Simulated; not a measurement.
Read the following structure.

```cif
data_structure
_symmetry_space_group_name_H-M 'P 1'
_symmetry_Int_Tables_number 1
_cell_length_a 5.5854
_cell_length_b 5.5854
_cell_length_c 5.5854
_cell_angle_alpha 90.000
_cell_angle_beta 90.000
_cell_angle_gamma 90.000
_cell_volume 174.25
loop_
_atom_site_label
_atom_site_type_symbol
_atom_site_fract_x
_atom_site_fract_y
_atom_site_fract_z
_atom_site_occupancy
In1 In 0.00000 0.00000 0.00000 1
P1 P 0.50000 0.00000 0.00000 1
In2 In 0.00000 0.50000 0.50000 1
P2 P 0.50000 0.50000 0.50000 1
In3 In 0.50000 0.00000 0.50000 1
P3 P 0.00000 0.00000 0.50000 1
In4 In 0.50000 0.50000 0.00000 1
P4 P 0.00000 0.50000 0.00000 1
```

Question: Describe what this structure looks like.

Answer: The solid is InP. It is face-centred cubic, space group Fm-3m (No. 225). The prototype is rock salt (NaCl type). It has 8 atoms to the cell (4 In, 4 P). The polyhedra are InP6 octahedra; they share corners and edges. Each In atom has six P in an octahedral arrangement at 2.79 Å around it. The neighbours of P are six In in an octahedral arrangement at 2.79 Å. The bonds build a three-dimensional framework.

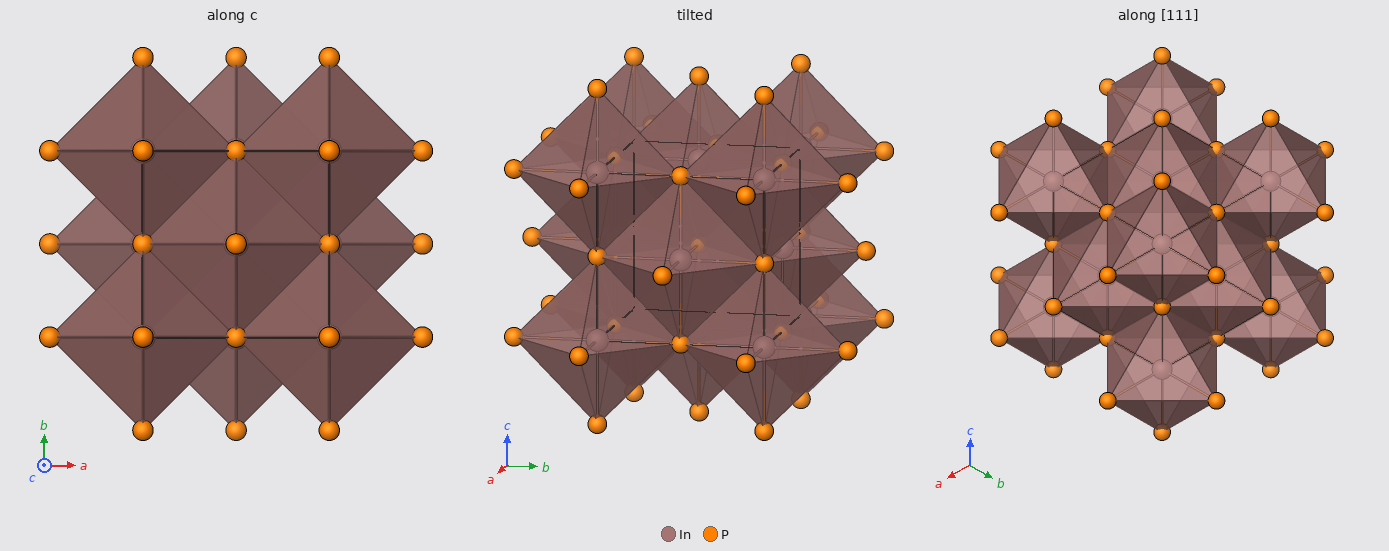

The crystal in a polyhedral representation, seen along the c axis, slightly off an axis and along [111]. Thin lines show the conventional unit cell, with boundary atoms drawn in all their periodic places. Some atoms of the next cells are drawn as well. Colours: indium brown, phosphorus orange.

Origin of the cell: a structure as deposited in the Crystallography Open Database. The cell was then strained or its atoms displaced on purpose. An electronic-structure calculation with the program was run on it.

The PBE single point behind this (2 atoms in its input) took 5.4 s of wall time on one thread (processor not recorded). The command was `dft run input.yaml --threads 1 --pin off --max-ram 1331MiB --backend cpu --events-out ev --progress --plain --runs-dir out`. The program was a development build.
